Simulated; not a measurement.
# The band structure of TiO₂ by PBEsol, PBE and r²SCAN

Rutile (TiO₂) (space group P4₂/mnm, No. 136); a = 4.592 Å and c = 2.957 Å. The same cell and path were run with PBEsol, PBE and r²SCAN. Each set has its zero at its own valence-band top.

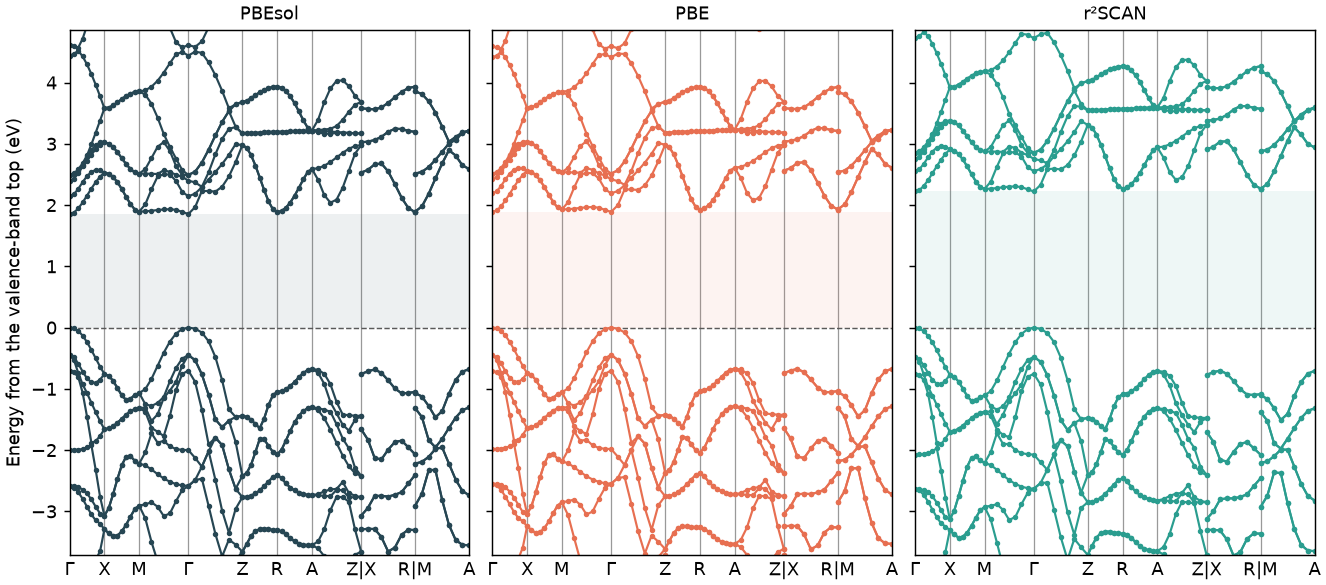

| functional | gap on the path (eV) | smallest vertical gap (eV) | valence top | conduction bottom |
| --- | --- | --- | --- | --- |
| PBEsol | 1.85 | 1.85 | Γ | Γ |
| PBE | 1.89 | 1.89 | Γ | Γ |
| r²SCAN | 2.22 | 2.22 | Γ | Γ |

r²SCAN gives the widest gap on this path, 2.22 eV, and PBEsol the narrowest, 1.85 eV: 0.37 eV apart. Both band edges stay at the same points.

Values given without a source come from calculations.

What the underlying runs cost (TiO2, 6 atoms, k-mesh 6×6×10), all on 4 threads of Arm Neoverse V1, shared host:

| run | level | cutoff | dense mesh | wall time |
| --- | --- | --- | --- | --- |
| relaxation of atoms | PBEsol | 420 eV | – | 5.7 s |
| SCF, dense-mesh levels and bands, from a saved state | PBEsol | 420 eV | 12×12×16 | 6.7 s |
| SCF | r2SCAN | 500 eV | – | 5.5 s |
| SCF, dense-mesh levels and bands, from a saved state | r2SCAN | 500 eV | 10×10×14 | 9.9 s |
| SCF | PBE | 420 eV | – | 1.8 s |
| SCF, dense-mesh levels and bands, from a saved state | PBE | 420 eV | 12×12×16 | 6.2 s |
